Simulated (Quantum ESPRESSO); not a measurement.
## Zr (Zirconium): phonons by level of theory

Aim: how far do the phonons of Zr (Zirconium) hang on the functional and the potentials?

Method: DFT LDA, scalar-relativistic, plane waves, PseudoDojo norm-conserving pseudopotentials, in Quantum ESPRESSO 7.5.

## 1. The structure

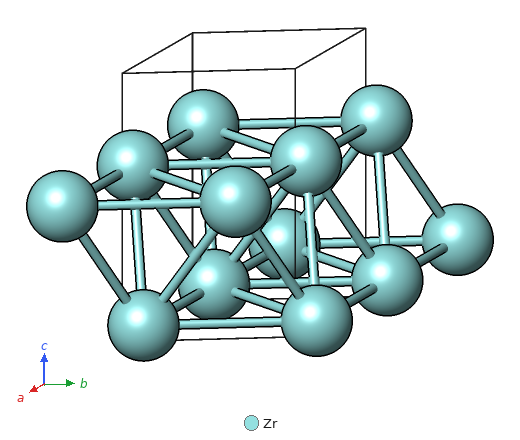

The starting structure, seen slightly off an axis (zirconium light teal). 3×2×1 cells are drawn.

## 2. A probe with smearing

A cheap run with smearing and empty bands tells whether the crystal has a gap, which decides between fixed occupations and smearing later on.

probe.in

```
&CONTROL
  calculation = 'scf'
  prefix      = 'x'
  outdir      = './tmp'
  pseudo_dir  = './pseudo'
  tprnfor     = .true.
  tstress     = .true.
  verbosity   = 'high'
/
&SYSTEM
  ibrav       = 4
  celldm(1)   = 6.10759483
  celldm(3)   = 1.59251238
  nat         = 2
  ntyp        = 1
  ecutwfc     = 70.0
  occupations = 'smearing'
  smearing    = 'gaussian'
  degauss     = 0.01
/
&ELECTRONS
  conv_thr         = 1.0d-07
  mixing_beta      = 0.7
  electron_maxstep = 100
/
ATOMIC_SPECIES
 Zr     91.2240  Zr.upf
ATOMIC_POSITIONS crystal
 Zr     0.333333330   0.666666670   0.250000000
 Zr     0.666666670   0.333333330   0.750000000
K_POINTS automatic
 6 6 4 0 0 0
```

Started as:

```bash
> OMP_NUM_THREADS=1 mpirun -n 4 pw.x -nk 4 -in probe.in > probe.out
```

Output:

```text
[banners, grids, parts of the stress and lines that vanish by symmetry left out]
Program PWSCF v.7.5
     bravais-lattice index     =            4
     lattice parameter (alat)  =       6.1076  a.u.
[...]
kinetic-energy cutoff     =      70.0000  Ry
     charge density cutoff     =     280.0000  Ry
     scf convergence threshold =      1.0E-07
[...]
Exchange-correlation= SLA  PW   NOGX NOGC
                           (   1   4   0   0   0   0   0)
[...]
24 Sym. Ops., with inversion, found (12 have fractional translation)
[...]
(     0          1          0      )
                  (     0          0          1      )
[...]
(  0.0000000  1.0000000  0.0000000 )
                  (  0.0000000  0.0000000  1.0000000 )
[...]
(     0         -1          0      )       (  0.0000000 )
[...]
(  0.0000000  0.0000000  1.0000000 )
[...]
(    -1          0          0      )
                  (     0          0          1      )
[...]
( -0.8660254 -0.5000000  0.0000000 )
                  (  0.0000000  0.0000000  1.0000000 )
[...]
number of k points=    21  Gaussian smearing, width (Ry)=  0.0100
[...]
End of self-consistent calculation
[...]
the Fermi energy is    13.8892 ev
!    total energy              =    -202.73145823 Ry
[...]
convergence has been achieved in   5 iterations
[...]
atom    1 type  1   force =     0.00000000    0.00000000    0.00000000
     atom    2 type  1   force =    -0.00000000   -0.00000000    0.00000000
[...]
Total force =     0.000000     Total SCF correction =     0.000000
[...]
total   stress  (Ry/bohr**3)                   (kbar)     P=      -61.76
[...]
XML data file, charge density, pseudopotentials, collected wavefunctions

   JOB DONE.
```

Run time: 4.3 s. Hardware: 4 MPI ranks of Arm Neoverse V1, shared host; 17 s of CPU time.

Numbers from this step:

```yaml
volume_per_atom: 23.28 Å³
pressure: -6.176 GPa
gap_on_the_k_mesh: 0 eV
```

No gap opens on this mesh, so smearing is kept; the start stands at -6.2 GPa.

## 3. Relaxing the cell and atoms

The relaxation runs at a cutoff a fifth above that of the response, since stress converges more slowly with the basis than frequencies do. Forces and stress are brought to rest with tight thresholds.

relax.in

```
&CONTROL
  calculation   = 'vc-relax'
  prefix        = 'x'
  outdir        = './tmp'
  pseudo_dir    = './pseudo'
  tprnfor       = .true.
  tstress       = .true.
  forc_conv_thr = 2.0d-05
  etot_conv_thr = 1.0d-07
  nstep         = 40
/
&SYSTEM
  ibrav       = 4
  celldm(1)   = 6.10759483
  celldm(3)   = 1.59251238
  nat         = 2
  ntyp        = 1
  ecutwfc     = 84
  occupations = 'smearing'
  smearing    = 'mv'
  degauss     = 0.02
/
&ELECTRONS
  conv_thr         = 1.0d-11
  mixing_beta      = 0.7
  electron_maxstep = 100
/
&IONS
/
&CELL
  press_conv_thr = 0.2
/
ATOMIC_SPECIES
 Zr     91.2240  Zr.upf
ATOMIC_POSITIONS crystal
 Zr     0.333333330   0.666666670   0.250000000
 Zr     0.666666670   0.333333330   0.750000000
K_POINTS automatic
 15 15 8 0 0 0
```

Started as:

```bash
> OMP_NUM_THREADS=1 mpirun -n 4 pw.x -nk 4 -in relax.in > relax.out
```

Output:

```text
[banners, grids, parts of the stress and lines that vanish by symmetry left out]
[banner, memory and clock lines left out]
Program PWSCF v.7.5

[...]
kinetic-energy cutoff     =      84.0000  Ry
     charge density cutoff     =     336.0000  Ry
     scf convergence threshold =      1.0E-11
[...]
energy convergence thresh.=      1.0E-07
     force convergence thresh. =      2.0E-05
     press convergence thresh. =      2.0E-01
     Exchange-correlation= SLA  PW   NOGX NOGC
                           (   1   4   0   0   0   0   0)
[...]
24 Sym. Ops., with inversion, found (12 have fractional translation)
[...]
number of k points=   135  Marzari-Vanderbilt smearing, width (Ry)=  0.0200
[...]
End of self-consistent calculation
[...]
the Fermi energy is    13.8260 ev
!    total energy              =    -202.73160691 Ry
[...]
convergence has been achieved in   8 iterations
[...]
atom    1 type  1   force =     0.00000000    0.00000000    0.00000000
     atom    2 type  1   force =    -0.00000000   -0.00000000    0.00000000
     Total force =     0.000000     Total SCF correction =     0.000000
[...]
total   stress  (Ry/bohr**3)                   (kbar)     P=      -60.73
[...]
number of bfgs steps    =   0
[...]
CELL_PARAMETERS (alat=  6.10759483)
[...]
ATOMIC_POSITIONS (crystal)
Zr               0.3333333300        0.6666666700        0.2500000000
Zr               0.6666666700        0.3333333300        0.7500000000
[...]
New effective cutoffs (rho, wfc):  342.89   85.80
[...]
End of self-consistent calculation
[...]
the Fermi energy is    14.3412 ev
!    total energy              =    -202.73470297 Ry
[...]
convergence has been achieved in   6 iterations
[...]
atom    1 type  1   force =    -0.00000000    0.00000000    0.00000000
     atom    2 type  1   force =     0.00000000   -0.00000000    0.00000000
     Total force =     0.000000     Total SCF correction =     0.000000
[...]
total   stress  (Ry/bohr**3)                   (kbar)     P=      -33.09
[...]
number of bfgs steps    =   1
[...]
CELL_PARAMETERS (alat=  6.10759483)
[...]
ATOMIC_POSITIONS (crystal)
Zr               0.3333333300        0.6666666700        0.2500000000
Zr               0.6666666700        0.3333333300        0.7500000000
[...]
New effective cutoffs (rho, wfc):  351.72   88.04
[...]
End of self-consistent calculation
[...]
the Fermi energy is    14.9596 ev
!    total energy              =    -202.73587994 Ry
[...]
convergence has been achieved in   7 iterations
[...]
atom    1 type  1   force =     0.00000000    0.00000000    0.00000000
     atom    2 type  1   force =     0.00000000    0.00000000    0.00000000
     Total force =     0.000000     Total SCF correction =     0.000000
[...]
total   stress  (Ry/bohr**3)                   (kbar)     P=        2.82
[...]
number of bfgs steps    =   2
[...]
CELL_PARAMETERS (alat=  6.10759483)
[...]
ATOMIC_POSITIONS (crystal)
[...]
New effective cutoffs (rho, wfc):  351.43   87.99
[...]
End of self-consistent calculation
[...]
the Fermi energy is    14.9190 ev
!    total energy              =    -202.73590358 Ry
[...]
atom    2 type  1   force =     0.00000000    0.00000000   -0.00000000
     Total force =     0.000000     Total SCF correction =     0.000000
[...]
total   stress  (Ry/bohr**3)                   (kbar)     P=       -1.39
[...]
number of bfgs steps    =   5
[...]
New effective cutoffs (rho, wfc):  353.13   88.54
[...]
the Fermi energy is    14.9168 ev
!    total energy              =    -202.73595214 Ry
[...]
convergence has been achieved in   5 iterations
[...]
atom    1 type  1   force =    -0.00000000    0.00000000   -0.00000000
     atom    2 type  1   force =     0.00000000   -0.00000000    0.00000000
     Total force =     0.000000     Total SCF correction =     0.000000
[...]
total   stress  (Ry/bohr**3)                   (kbar)     P=       -0.48
[...]
number of bfgs steps    =   6
[...]
New effective cutoffs (rho, wfc):  353.25   88.57
[...]
the Fermi energy is    14.9241 ev
!    total energy              =    -202.73595235 Ry
[...]
convergence has been achieved in   5 iterations
[...]
atom    1 type  1   force =     0.00000000    0.00000000    0.00000000
     atom    2 type  1   force =     0.00000000    0.00000000    0.00000000
     Total force =     0.000000     Total SCF correction =     0.000000
[...]
total   stress  (Ry/bohr**3)                   (kbar)     P=       -0.05
[...]
number of bfgs steps    =   7
[...]
CELL_PARAMETERS (alat=  6.10759483)
[...]
ATOMIC_POSITIONS (crystal)
[...]
New effective cutoffs (rho, wfc):  353.25   88.57
[...]
End of self-consistent calculation
[...]
the Fermi energy is    14.9248 ev
!    total energy              =    -202.73595236 Ry
[...]
convergence has been achieved in   4 iterations
[...]
atom    1 type  1   force =     0.00000000   -0.00000000   -0.00000000
     atom    2 type  1   force =    -0.00000000    0.00000000   -0.00000000
     Total force =     0.000000     Total SCF correction =     0.000000
[...]
total   stress  (Ry/bohr**3)                   (kbar)     P=       -0.00
[...]
bfgs converged in   9 scf cycles and   8 bfgs steps
[...]
End of BFGS Geometry Optimization
     Final enthalpy           =    -202.7359523571 Ry
     File ./tmp/x.bfgs deleted, as requested
[...]
CELL_PARAMETERS (alat=  6.10759483)
[...]
ATOMIC_POSITIONS (crystal)
Zr               0.3333333300        0.6666666700        0.2500000000
Zr               0.6666666700        0.3333333300        0.7500000000
[...]
Final scf calculation at the relaxed structure.
[...]
kinetic-energy cutoff     =      84.0000  Ry
     charge density cutoff     =     336.0000  Ry
     scf convergence threshold =      1.0E-13
[...]
press convergence thresh. =      2.0E-01
     Exchange-correlation= SLA  PW   NOGX NOGC
                           (   1   4   0   0   0   0   0)
[...]
24 Sym. Ops., with inversion, found (12 have fractional translation)
[...]
number of k points=   135  Marzari-Vanderbilt smearing, width (Ry)=  0.0200
[...]
c_bands:  1 eigenvalues not converged
     c_bands:  1 eigenvalues not converged
     c_bands:  1 eigenvalues not converged
     c_bands:  1 eigenvalues not converged
     c_bands:  1 eigenvalues not converged
     c_bands:  1 eigenvalues not converged
     c_bands:  1 eigenvalues not converged
[...]
End of self-consistent calculation
[...]
the Fermi energy is    14.9248 ev
!    total energy              =    -202.73594383 Ry
[...]
convergence has been achieved in  10 iterations
[...]
atom    1 type  1   force =     0.00000000    0.00000000    0.00000000
     atom    2 type  1   force =     0.00000000    0.00000000    0.00000000
     Total force =     0.000000     Total SCF correction =     0.000000
[...]
total   stress  (Ry/bohr**3)                   (kbar)     P=       -0.03
[...]
XML data file, charge density, pseudopotentials, collected wavefunctions
```

Run time: 4.2 min. Hardware: 4 MPI ranks; 17 min of CPU time.

Relaxation path:

| step | energy less that of the first step (eV) | largest force (eV/Å) | pressure (GPa) | volume (Å³) |
| --- | --- | --- | --- | --- |
| 1 | 0.0000 | 0.0000 | -6.07 | 46.56 |
| 2 | -0.0421 | 0.0000 | -3.31 | 45.13 |
| 3 | -0.0581 | 0.0000 | 0.28 | 43.53 |
| 4 | -0.0585 | 0.0000 | 0.03 | 43.63 |
| 5 | -0.0588 | 0.0000 | -0.13 | 43.68 |
| 6 | -0.0591 | 0.0000 | -0.14 | 43.66 |
| 7 | -0.0591 | 0.0000 | -0.05 | 43.62 |
| 8 | -0.0591 | 0.0000 | -0.01 | 43.60 |
| 9 | -0.0591 | 0.0000 | 0.00 | 43.60 |
| 10 | -0.0590 | 0.0000 | 0.00 | 43.60 |

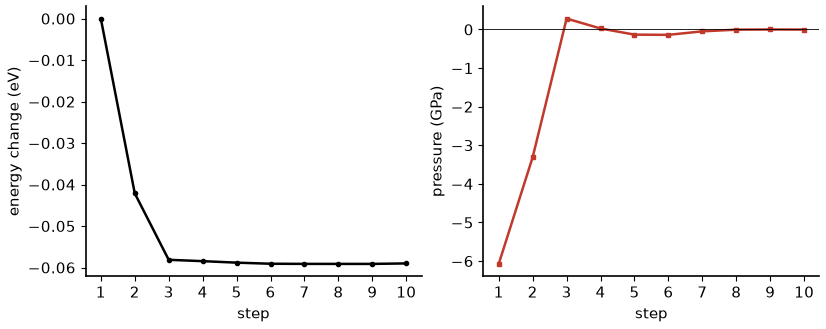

Energy and pressure along the relaxation.

| conventional cell, symmetrised | before | after | change |
| --- | --- | --- | --- |
| a (Å) | 3.232 | 3.147 | -2.6 % |
| b (Å) | 3.232 | 3.147 | -2.6 % |
| c (Å) | 5.147 | 5.082 | -1.3 % |
| volume (Å³/atom) | 23.28 | 21.80 | -6.4 % |

The relaxed structure:

```xyz
2
Lattice="3.1475 0.0000 0.0000 -1.5737 2.7258 0.0000 0.0000 0.0000 5.0818" Properties=species:S:1:pos:R:3 pbc="T T T"
Zr    0.0000    1.8172    1.2705
Zr    1.5737    0.9086    3.8114
```

The last row of the table of steps is pw.x's closing run on a basis chosen anew for the final cell, so its energy can jump.

Read from the output:

* volume per atom: 21.80 Å³
* pressure: -0.003000 GPa

The volume changes by -6.4 % from the cell with which this run began.

## 4. Ground state

Perturbation theory inherits every error of the wavefunctions, so the threshold is set near the limit of the arithmetic. Smearing stays on, as the first look found no gap above 0.3 eV.

scf.in

```
&CONTROL
  calculation = 'scf'
  prefix      = 'x'
  outdir      = './tmp'
  pseudo_dir  = './pseudo'
  tprnfor     = .true.
  tstress     = .true.
/
&SYSTEM
  ibrav       = 4
  celldm(1)   = 5.94787789
  celldm(3)   = 1.61457605
  nat         = 2
  ntyp        = 1
  ecutwfc     = 70.0
  occupations = 'smearing'
  smearing    = 'mv'
  degauss     = 0.02
/
&ELECTRONS
  conv_thr         = 1.0d-12
  mixing_beta      = 0.7
  electron_maxstep = 100
/
ATOMIC_SPECIES
 Zr     91.2240  Zr.upf
ATOMIC_POSITIONS crystal
 Zr     0.333333333   0.666666667   0.250000000
 Zr     0.666666667   0.333333333   0.750000000
K_POINTS automatic
 15 15 8 0 0 0
```

Started as:

```bash
> OMP_NUM_THREADS=1 mpirun -n 4 pw.x -nk 4 -in scf.in > scf.out
```

Output:

```text
[banners, grids, parts of the stress and lines that vanish by symmetry left out]
[banner, memory and clock lines left out]
Program PWSCF v.7.5

[...]
kinetic-energy cutoff     =      70.0000  Ry
     charge density cutoff     =     280.0000  Ry
     scf convergence threshold =      1.0E-12
[...]
Exchange-correlation= SLA  PW   NOGX NOGC
                           (   1   4   0   0   0   0   0)
[...]
24 Sym. Ops., with inversion, found (12 have fractional translation)
[...]
number of k points=   135  Marzari-Vanderbilt smearing, width (Ry)=  0.0200
[...]
c_bands:  1 eigenvalues not converged
[...]
End of self-consistent calculation
[...]
the Fermi energy is    14.9248 ev
!    total energy              =    -202.73589519 Ry
[...]
convergence has been achieved in   9 iterations
[...]
atom    1 type  1   force =     0.00000000    0.00000000    0.00000000
     atom    2 type  1   force =     0.00000000    0.00000000    0.00000000
     Total force =     0.000000     Total SCF correction =     0.000000
[...]
total   stress  (Ry/bohr**3)                   (kbar)     P=       -0.00
[...]
XML data file, charge density, pseudopotentials, collected wavefunctions
```

The job ended after 22 s (4 MPI ranks; 89 s of CPU time).

Read from the output:

```yaml
pressure: 0 GPa
```

The cell stands at 0 GPa, close enough for phonons.

(Continued in part 2 of 4.)

[Host names and launcher messages were left out of these logs when they were recorded.]

[Logs are printed without paths, hosts, clocks, repeated set-up lines and the standing remarks that a program may print on its own settings, such as how far it seeks lower states.]

[Hosts, paths, dates, database ids (printed as entryN), source tags and the programs' standing remarks are cut or masked in the printed files.]
